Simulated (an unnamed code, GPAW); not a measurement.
# KS3Br (model structure): convergence and level of theory in optics

Aim: to see which settings the spectrum of KS3Br (model structure) depends on. The structure is a model built here, which may or may not match a known phase. It was built so: All Cl replaced by Br and O replaced by S in the R3m structure of KClO3. The cell is first relaxed with the unnamed code.

Program: GPAW 26.7.0. Level of theory: DFT, LDA, plane-wave PAW (GPAW data sets), scalar-relativistic, RPA, optical limit. Results are calculated unless marked as measured.

## (1) The starting structure

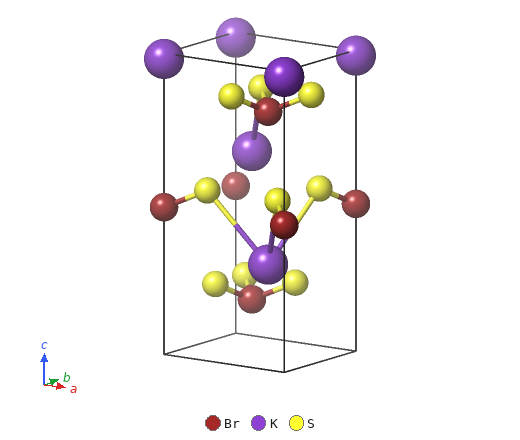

Start, viewed slightly off an axis; bromine red, potassium purple, sulfur yellow. This picture shows the conventional cell, with its axes. Bonds to atoms that aren't drawn are left out. Some periodic images of atoms are drawn too.

## (2) Relaxation

Spectra hang on bond lengths, so the cell is first brought to its minimum.

This step: DFT, LDA, plane-wave PAW, default files, scalar-relativistic, relaxation (unnamed code).

The input, input.yaml:

```yaml
crystal:
  lattice:
    - [3.61540581, 2.08735552, 3.76798643]
    - [-3.61540581, 2.08735552, 3.76798643]
    - [0.0, -4.17471103, 3.76798643]
  atoms:
    - { symbol: Br, position: [0.489136, 0.489136, 0.489136] }
    - { symbol: K, position: [0.981463, 0.981463, 0.981463] }
    - { symbol: S, position: [0.412752, 0.412752, 0.828861] }
    - { symbol: S, position: [0.412752, 0.828861, 0.412752] }
    - { symbol: S, position: [0.828861, 0.412752, 0.412752] }
kpoints:
  mp_grid: { grid: [4, 4, 4] }
scf:
  occupations: { method: fermi_dirac, width: 0.05 }
hamiltonian:
  xc: lda
output:
  forces: true
  stress: true
  write_density: true
  write_potential: true
  elf: true
  volumetric_format: npy
relax:
  f_tol: 0.02
  max_steps: 50
  cell: {}
```

Launch:

```console
$ dft run input.yaml --threads 1 --pin off --max-ram 4096MiB --backend cpu --events-out ev --progress --plain --runs-dir out
```

Numbers of over 12 decimals in the logs are rounded to 6 here.

The program printed:

```text
Engine: dft, aarch64-unknown-linux-gnu
Pseudopotentials: kind: paw
Pseudopotential: Br, paw, valence charge 7, recommended cutoff 420 eV (normal), Br.paw
Pseudopotential: K, paw, valence charge 9, recommended cutoff 420 eV (normal), K.paw
Pseudopotential: S, paw, valence charge 6, recommended cutoff 420 eV (normal), S.paw
Functional definition: SPW92
  exchange = slater_x
  correlation = pw_c
[...]
cell:  # Å, volume = 137.9458 Å³
    - [3.567630, 2.059772, 3.128659]
    - [-3.567630, 2.059772, 3.128659]
    - [4.083162552603265e-18, -4.119544, 3.128659]
  atoms:
    - { symbol: Br, position: [0.580399, 0.580399, 0.580399] }
    - { symbol: K, position: [0.906973, 0.906973, 0.906973] }
    - { symbol: S, position: [0.311726, 0.311726, 1.014139] }
    - { symbol: S, position: [0.311726, 1.014139, 0.311726] }
    - { symbol: S, position: [1.014139, 0.311726, 0.311726] }
[key lines of the parts left out:]
SCF converged after 5 iterations
Free energy (F): -6800.007867 eV
Fermi energy:    3.953204 eV
P = ⅓ Tr σ = 0.0169 GPa (0.169 kbar)
```

The job ended after 76 s (1 thread of Arm Neoverse V2, shared host; peak memory 0.34 GiB).

Relaxation path:

```
step  energy less that of the first step (eV)  largest force component (eV/Å)  pressure (GPa)  volume (Å³)
   1                                   0.0000                          9.1092           13.65       170.61
   2                                  -3.1122                          1.4788            0.23       171.60
   3                                  -3.5337                          1.1481           -0.51       157.05
   4                                  -3.9618                          0.8145            0.21       136.48
   5                                  -4.1526                          0.6789            3.56       119.55
   6                                  -4.2617                          0.5238            1.45       121.92
   7                                  -4.3528                          0.5939            0.74       123.20
   8                                  -4.9370                          1.3894            1.62       125.01
   9                                  -5.4237                          1.1900            5.92       127.31
  10                                  -5.8735                          0.4326            1.20       139.13
  11                                  -6.0152                          0.4479           -0.21       153.51
  12                                  -6.1139                          0.4202           -0.07       151.28
  13                                  -6.2320                          0.3474           -1.17       147.75
  14                                  -6.3444                          0.1376           -0.30       142.59
  15                                  -6.3562                          0.1123           -0.28       141.62
  16                                  -6.3536                          0.2853            0.93       134.49
  17                                  -6.3741                          0.0180            0.02       138.17
  18                                  -6.3742                          0.0156           -0.02       138.47
  19                                  -6.3742                          0.0198            0.02       137.95
 20*                                  -6.3723                          0.0198            0.02       137.95
```

Relaxation steps marked * repeat the geometry before them on a plane-wave basis chosen anew for their cell, so energy and pressure can jump there. Relaxation step 16 was tried and not accepted.

Forces are held to the 6 operations that the run works with; a distortion that breaks them can't arise in this run.

```
     cell as run  before  after   change
           a (Å)   5.624  5.173   -8.0 %
           b (Å)   5.624  5.173   -8.0 %
           c (Å)   5.624  5.173   -8.0 %
           α (°)   80.02  87.21   +9.0 %
           β (°)   80.02  87.21   +9.0 %
           γ (°)   80.02  87.21   +9.0 %
volume (Å³/atom)   34.12  27.59  -19.1 %
```

The atoms that moved most (Å, as changes of fractional coordinates times the final cell):

```
atom      dx      dy      dz  length
  S4  -1.021   0.590  -0.052   1.181
  S3   0.000  -1.179  -0.052   1.181
  S5   1.021   0.590  -0.052   1.181
 Br1   0.000   0.000   0.857   0.857
  K2   0.000   0.000  -0.699   0.699
```

Final coordinates:

```xyz
5
Lattice="3.5676 2.0598 3.1287 -3.5676 2.0598 3.1287 0.0000 -4.1195 3.1287" Properties=species:S:1:pos:R:3 pbc="T T T"
Br    0.0000    0.0000    5.4476
K     0.0000    0.0000    8.5128
S     0.0000   -2.8936    5.1235
S    -2.5059    1.4468    5.1235
S     2.5059    1.4468    5.1235
```

The relaxation ends with a largest force component of 0.020 eV/Å and a pressure of 0.02 GPa.

## (3) Ground state

The self-consistent density comes first; it also tells whether there is a gap, which decides the occupations and the need for a Drude term.

This step: DFT, LDA, plane-wave PAW (GPAW data sets), scalar-relativistic, ground state (GPAW 26.7.0).

The input, gs.py:

```python
from ase import Atoms
from ase.dft.bandgap import bandgap
from gpaw import GPAW, PW, FermiDirac

atoms = Atoms(['Br', 'K', 'S', 'S', 'S'],
              cell=[[3.56762997, 2.05977212, 3.12865949],
                    [-3.56762997, 2.05977212, 3.12865949],
                    [0.00000000, -4.11954424, 3.12865949]],
              scaled_positions=[[0.58039934, 0.58039934, 0.58039934],
                                [0.90697284, 0.90697284, 0.90697284],
                                [0.31172650, 0.31172650, 0.01413883],
                                [0.31172650, 0.01413883, 0.31172650],
                                [0.01413883, 0.31172650, 0.31172650]],
              pbc=[True, True, True])
atoms.calc = GPAW(mode=PW(400), xc='LDA', kpts={'size': (5, 5, 5), 'gamma': True},
                  occupations=FermiDirac(0.05), maxiter=150, txt='gs.txt')
print('energy (eV)', atoms.get_potential_energy())
print('Fermi level (eV)', atoms.calc.get_fermi_level())
print('valence electrons', atoms.calc.get_number_of_electrons())
print('gap (eV)', bandgap(atoms.calc, output=None)[0])
print('direct gap (eV)', bandgap(atoms.calc, direct=True, output=None)[0])
atoms.calc.write('gs.gpw')
```

Launch:

```console
$ OMP_NUM_THREADS=1 python gs.py
```

The program printed:

```text
__  _  _
 | _ |_)|_||  |
 |__||  | ||/\| - 26.7.0

Versions:
  Python: 3.12.14
  ASE:    3.29.0
  Numpy:  2.5.5
  Scipy:  1.18.1
  Libxc:  7.0.0

Input parameters:
  mode=PW(ecut=400.0),
  kpts=MonkhorstPack(size=(5, 5, 5), gamma=True),
  maxiter=150,
  occupations=Occupations(name='fermi-dirac', width=0.05, fixmagmom=False),
  xc=XC(name='LDA')

Diagonalizing LCAO Hamiltonian
Converting LCAO to pw mode

          K

[...]
|         19 |         5.270 |     0.000 |
|         20 |         6.299 |     0.000 |

Gap: 1.231 eV
Transition (v -> c):
  (s=0, k=34, n=16, [0.40, 0.40, -0.40]) -> (s=0, k=2, n=17, [0.00, 0.00, 0.40])
Direct/indirect transitions are different
Direct gap: 1.421 eV
Transition at: (s=0, k=2, n=16, [0.00, 0.00, 0.40])

--- standard output ---
energy (eV) -18.738011
Fermi level (eV) 2.995611
valence electrons 34.0
gap (eV) 1.230584
direct gap (eV) 1.421399
[key lines of the parts left out:]
Converged in 9 steps
Free energy:     -18.738012
dipole moment: (-0.000000, 0.000000, -14.404546)  # |e|*Ang
```

This step gave:

```
energy                 : -18.74 eV
Fermi energy           : 2.996 eV
gap on the k-mesh      : 1.231 eV
direct gap on the mesh : 1.421 eV
electrons              : 34
```

There is a gap, 1.23 eV on this mesh (points off the mesh can give less), so no carriers' term is needed.

## (4) Bands for the response

At the fixed density, many empty bands are solved on the mesh of the response, since the spectrum sums over them.

This step: DFT, LDA, plane-wave PAW (GPAW data sets), scalar-relativistic, bands at fixed density (GPAW 26.7.0).

The input, nscf.py:

```python
from ase.dft.bandgap import bandgap
from gpaw import GPAW, FermiDirac

calc = GPAW('gs.gpw').fixed_density(kpts={'size': (6, 6, 6), 'gamma': True}, nbands=68, convergence={'bands': 62},
                                    occupations=FermiDirac(0.001), txt='nscf.txt')
print('gap (eV)', bandgap(calc, output=None)[0])
print('direct gap (eV)', bandgap(calc, direct=True, output=None)[0])
print('top band over the Fermi level (eV)', min(calc.get_eigenvalues(kpt=k)[61] for k in range(len(calc.get_ibz_k_points()))) - calc.get_fermi_level())
calc.write('full.gpw', mode='all')
```

Launch:

```console
$ OMP_NUM_THREADS=1 python nscf.py
```

The program printed:

```text
Diagonalizing LCAO Hamiltonian
Converting LCAO to pw mode
convergence criteria:
- Maximum integral of absolute [eigenst]ate change: 4e-08 eV^2 / valence electron
maximum number of iterations: 150

SCF iterations
|iter     |      energy | eigst |  dens |
|iter:   1||             | +3.47 |       |
|iter:   2||             | +2.26 |       |
|iter:   3||             | +1.21 |       |
[...]
|iter:  17||             | -6.96 |       |
|iter:  18||             | -7.20 |       |
|iter:  19||             | -7.48c|       |
SCF steps: 19
  __  _  _
 | _ |_)|_||  |
 |__||  | ||/\| - 26.7.0

Versions:
  Python: 3.12.14
  ASE:    3.29.0
  Numpy:  2.5.5
  Scipy:  1.18.1
  Libxc:  7.0.0

Input parameters:
  mode=PW(ecut=400.0),
  convergence={'bands': 62},
  gpts=array([24, 24, 24]),
  kpts=MonkhorstPack(size=(6, 6, 6), gamma=True),
  maxiter=150,
  nbands=68,
  occupations=Occupations(name='fermi-dirac', width=0.001, fixmagmom=False),
  parallel={},
  xc=XC(name='LDA')

--- standard output ---
gap (eV) 1.225252
direct gap (eV) 1.335100
top band over the Fermi level (eV) 21.213111
```

Numbers from this step:

- gap on the k-mesh: 1.225 eV
- direct gap on the mesh: 1.335 eV

## (5) Dielectric function, RPA

Transitions between filled and empty bands, summed over the zone, give the optical response, so mesh, band count and broadening shape it.

The induced potential is part of this response.

This step: DFT, LDA, plane-wave PAW (GPAW data sets), scalar-relativistic, RPA, optical limit (GPAW 26.7.0).

The input, df.py:

```python
from gpaw.response.df import DielectricFunction

df = DielectricFunction('full.gpw', frequencies={'type': 'nonlinear', 'domega0': 0.03, 'omega2': 8},
                        ecut=50,
                        eta=0.2,
                        nbands=62,
                        txt='df.txt')
for direction in ['x', 'z']:
    df.get_dielectric_function(xc='RPA', direction=direction, filename=f'df_{direction}.csv')
```

Launch:

```console
$ OMP_NUM_THREADS=1 python df.py
```

The program printed:

```text
Using integrator: PointIntegrator
NonLinearFrequencyDescriptor(from 0.000 to 52.646 eV, 472 points)
Nonperiodic BCs:  [False False False]
Using integrator: PointIntegrator
NonLinearFrequencyDescriptor(from 0.000 to 52.646 eV, 472 points)
Nonperiodic BCs:  [False False False]

Calculating chi0 body with:
    Ground state adapter containing:
    Number of spins: 1
    Number of kpoints: 216
    Number of irreducible kpoints: 68
    Number of completely occupied states: 17
    Number of partially occupied states: 17

    Linear response parametrization:
    q_c: [0.0, 0.0, 0.0]
[...]
Calculating chi0 optical extensions with:
    Ground state adapter containing:
    Number of spins: 1
    Number of kpoints: 216
    Number of irreducible kpoints: 68
    Number of completely occupied states: 17
    Number of partially occupied states: 17

    Linear response parametrization:
    Number of frequency points: 472
    Planewave cutoff: 50.0
    Number of bands: 62
    Number of planewaves: 99
    Broadening (eta): 0.2
Integrating chi0 head and wings.

Symmetries of q_c:
    Direct symmetries (Uq -> q): 2
    Indirect symmetries (TUq -> q): 2
In total 4 allowed symmetries.

68 groups of equivalent kpoints. 68.518519% reduction.

Integral kind: spectral function wings
```

This step gave:

```
electronic dielectric constant ε∞, mean over x, y and z (by symmetry where fewer were run) : 4.952
main peak of Im epsilon, first axis                                                        : 3.770 eV
```

Values under the direct gap are tails of Lorentzian lines. The Im ε by photon energy; read off at these points:

```
photon energy (eV)  E ∥ x   E ∥ z
               0.0      0       0
               1.0  0.198  0.0487
               2.0   1.61   0.319
               3.0   4.92   0.506
               3.8   8.78   0.748
               4.0   7.78   0.901
               5.0   1.95   0.444
               6.0   2.06    1.25
               7.0   3.23    2.93
               7.7   2.39    3.84
               8.0   2.15    3.34
               9.0   1.70    2.18
               9.8   2.80    2.04
              10.0   2.79    1.97
              11.0   2.14    2.09
              12.0   1.64    1.71
              13.0   1.36    1.36
              14.0   1.29    1.28
              15.0   1.03    1.03
              16.0  0.766    1.27
              17.0  0.565    1.26
              18.0  0.655    1.12
              19.0  0.573   0.924
              20.0  0.569   0.822
              21.0  0.538   0.832
```

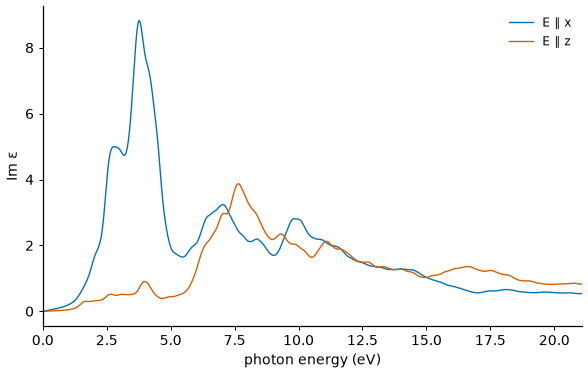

Im ε against photon energy.

The most distinct maxima of the Im ε (E ∥ x) lie at 3.76, 7.04 and 9.82 eV, the highest at 3.76 eV. 

## (6) Long-range kernel, α = 0.35 with scissors of 1 eV

The long-range kernel −α/q² adds an attraction of electron and hole with one typed parameter; it suits continuum excitons, not bound series.

This step: DFT, LDA, plane-wave PAW (GPAW data sets), scalar-relativistic, linear-response TDDFT with the long-range kernel, α = 0.35, optical limit (GPAW 26.7.0).

The input, df.py:

```python
from gpaw.response.df import DielectricFunction

df = DielectricFunction('full.gpw', frequencies={'type': 'nonlinear', 'domega0': 0.03, 'omega2': 8},
                        ecut=50,
                        eta=0.2,
                        nbands=62,
                        eshift=1,
                        txt='df.txt')
for direction in ['x']:
    df.get_dielectric_function(xc='LR0.35', direction=direction, filename=f'df_{direction}.csv')
```

Launch:

```console
$ OMP_NUM_THREADS=1 python df.py
```

The program printed:

```text
Using integrator: PointIntegrator
NonLinearFrequencyDescriptor(from 0.000 to 52.646 eV, 472 points)
Nonperiodic BCs:  [False False False]
Using integrator: PointIntegrator
NonLinearFrequencyDescriptor(from 0.000 to 52.646 eV, 472 points)
Nonperiodic BCs:  [False False False]

Calculating chi0 body with:
    Ground state adapter containing:
    Number of spins: 1
    Number of kpoints: 216
    Number of irreducible kpoints: 68
    Number of completely occupied states: 17
    Number of partially occupied states: 17

    Linear response parametrization:
    q_c: [0.0, 0.0, 0.0]
[...]
Calculating chi0 optical extensions with:
    Ground state adapter containing:
    Number of spins: 1
    Number of kpoints: 216
    Number of irreducible kpoints: 68
    Number of completely occupied states: 17
    Number of partially occupied states: 17

    Linear response parametrization:
    Number of frequency points: 472
    Planewave cutoff: 50.0
    Number of bands: 62
    Number of planewaves: 99
    Broadening (eta): 0.2
Integrating chi0 head and wings.

Symmetries of q_c:
    Direct symmetries (Uq -> q): 2
    Indirect symmetries (TUq -> q): 2
In total 4 allowed symmetries.

68 groups of equivalent kpoints. 68.518519% reduction.

Integral kind: spectral function wings
```

Read-outs, printed or worked out from the files:

| Item | Value |
| --- | --- |
| electronic dielectric constant ε∞ along x | 5.531 |
| main peak of Im epsilon, first axis | 4.671 eV |

The Im ε has structure finer than the step of the table below, so its rows give means over 2 eV, whole bins alone (the curve runs from 0 to 21.1 eV). Peaks (eV: height): base run 3.8: 8.83, 7.0: 3.24, 9.8: 2.81; long-range kernel, α = 0.35 with scissors of 1 eV 4.7: 10.1, 8.0: 3.33.

The runs together. The Im ε by photon energy; means over each step:

```
photon energy (eV)  base run  long-range kernel, α = 0.35 with scissors of 1 eV
                 2      2.15                                              0.603
                 4      5.79                                               6.63
                 6      2.30                                               3.18
                 8      2.35                                               2.84
                10      2.34                                               2.22
                12      1.70                                               2.11
                14      1.25                                               1.37
                16     0.773                                               1.04
                18     0.615                                              0.634
                20     0.565                                              0.603
```

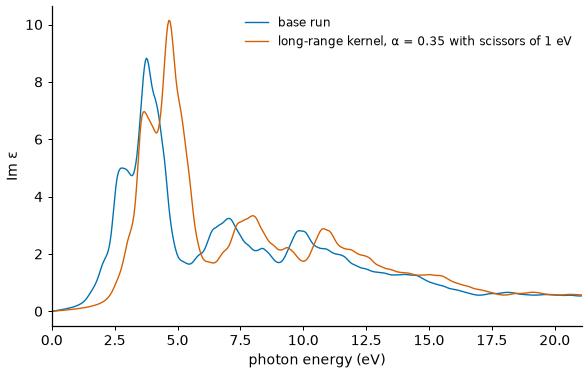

Im ε, plotted against photon energy.

ε∞ along x goes from 5.89 to 5.53 and the main peak goes from 3.77 to 4.67 eV. Kernel and scissors change together here, so their effects are mixed.

## (7) One more variant

In this try the input is made faulty on purpose, to show what that does.

This step: DFT, LDA, plane-wave PAW (GPAW data sets), scalar-relativistic, RPA, optical limit (GPAW 26.7.0).

The input, df.py:

```python
from gpaw.response.df import DielectricFunction

df = DielectricFunction('full.gpw', frequencies={'type': 'nonlinear', 'domega0': 0.03, 'omega2': 8},
                        ecut=50,
                        eta=0.2,
                        nbands=122,
                        txt='df.txt')
for direction in ['x']:
    df.get_dielectric_function(xc='RPA', direction=direction, filename=f'df_{direction}.csv')
```

Launch:

```console
$ OMP_NUM_THREADS=1 python df.py
```

The program printed:

```text

--- standard output ---
[traceback left out]
AssertionError: (122, 68)
```

The run ended with an error.

The fault put into the input: more bands than the ground-state file holds.

The base run's input doesn't have this fault.

(Part 1 of 2 ends here.)

[Machine, clock and banner lines and Python warnings are left out of the logs.]

[Logs are printed without paths, hosts, clocks, repeated set-up lines and the standing remarks that a program may print on its own settings, such as how far it seeks lower states.]

[Hosts, paths, dates, database ids (printed as entryN), source tags and the programs' standing remarks are cut or masked in the printed files.]
